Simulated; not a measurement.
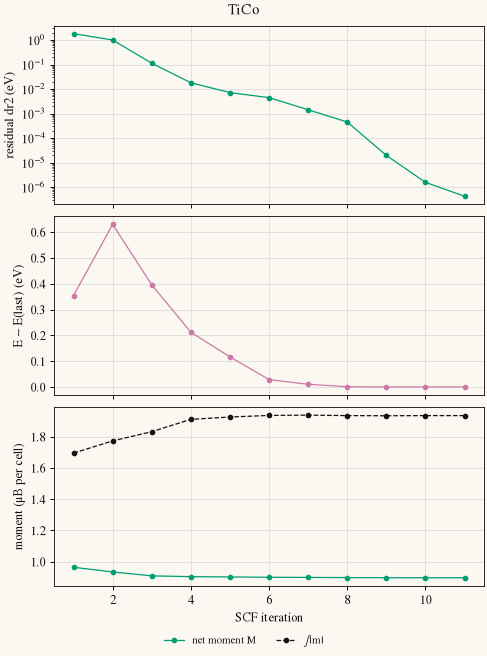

The plot shows the SCF iterations of a calculation: density residual dr2, Harris–Foulkes energy less its last value, magnetic moments. dr2 is the charge part; the magnetisation has a residual of its own.

TiCo (2 atoms in the cell), run with an electronic-structure code.

```
crystal:
  lattice:
    - [2.9887219807, 0.0, 0.0]
    - [0.0, 2.9887219807, 0.0]
    - [0.0, 0.0, 2.9887219807]
  atoms:
    - { symbol: Ti, position: [0.0, 0.0, 0.0], spin: -0.32 }
    - { symbol: Co, position: [0.5, 0.5, 0.5], spin: 1.35 }
  symmetry: { detect: false }
basis:
  ecutwfc: 500
  ecutrho_ratio: 4
kpoints:
  mp_grid: { grid: [12, 12, 12] }
hamiltonian:
  xc: r2scan
  dispersion: d3bjatm
scf:
  occupations: { method: gaussian, width: 0.05 }
output:
  forces: true
  stress: true
magnetization:
  spin_polarized: true
```

Run as:
```bash
dft run input.yaml --threads 4 --pin off --max-ram 7168MiB --backend cpu --events-out ev --progress --plain --runs-dir out
```

Q: Did the calculation converge?

A: It was still iterating, at step 11, when the time limit ended it. The residual is still falling at the last step (down to 4 × 10⁻⁷).

Q: Read the residual at the first and at the last step drawn.

A: It starts near 2 and ends near 4 × 10⁻⁷ eV.

Q: What happens to the magnetisation?

A: The net moment goes from 1.0 to 0.9 μB per cell, though in an unconverged run this needn't be final.

Time and hardware: the run behind this (2 atoms in its input) was stopped at its time limit after 63 s of wall time on 4 threads of Intel Xeon Platinum 8259CL (Skylake/Cascade Lake), with a peak memory of 1.4 GiB. The host was shared, and the program was a development build.
